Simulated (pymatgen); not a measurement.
# Na₃Hg seen with X-rays and with neutrons

Na₃Hg, trigonal, space group R3̄m (No. 166), a = 5.376 Å and c = 13.203 Å (computed by DFT). Both patterns were computed from this one structure by kinematic theory, for Cu Kα radiation (1.5418 Å) and neutrons of 1.225 Å (nuclear scattering alone). The axis d doesn’t depend on the wavelength, so lines of the same planes stand at the same place.

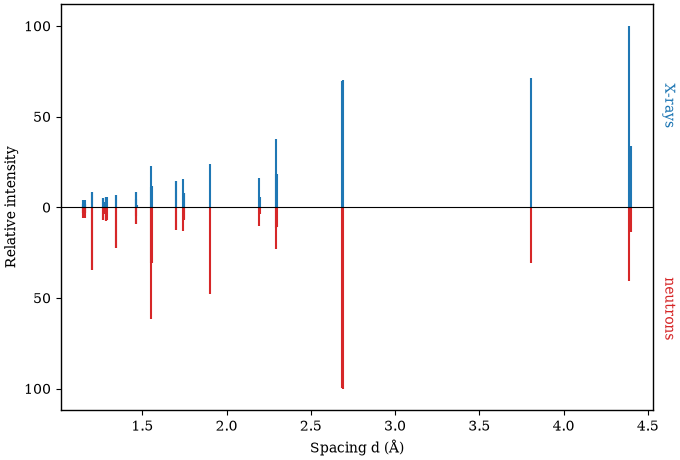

In the range that both cover, (101) (d = 4.391 Å) is the strongest line with X-rays and (104) (d = 2.693 Å) with neutrons. (214) goes from 23 % with X-rays to 62 % with neutrons. (101) goes from 100 % with X-rays to 41 % with neutrons. X-rays scatter from electrons, so Hg with 80 of them outweighs Na with 11, and the atoms' scattering falls off towards small d. Neutrons scatter from nuclei, without such a fall-off, and with scattering lengths that have nothing to do with the number of electrons: 12.7 fm for Hg and 3.6 fm for Na. The X-ray pattern was computed with B factors of 0.7 to 1.5 Å², the neutron pattern with B factors of 0.6 to 1.4 Å². Both patterns are scaled to their strongest line in the range shown; lines under about 2 % are missing. The structure is taken as given: this run doesn't tell whether it is the form that the compound takes at room conditions.

Run times and hardware (pymatgen, Na3Hg), all on 1 thread of Arm Neoverse V1, shared host:

| run | wall time |
| --- | --- |
| X-ray powder pattern | 1.5 s |
| neutron powder pattern | 1.5 s |
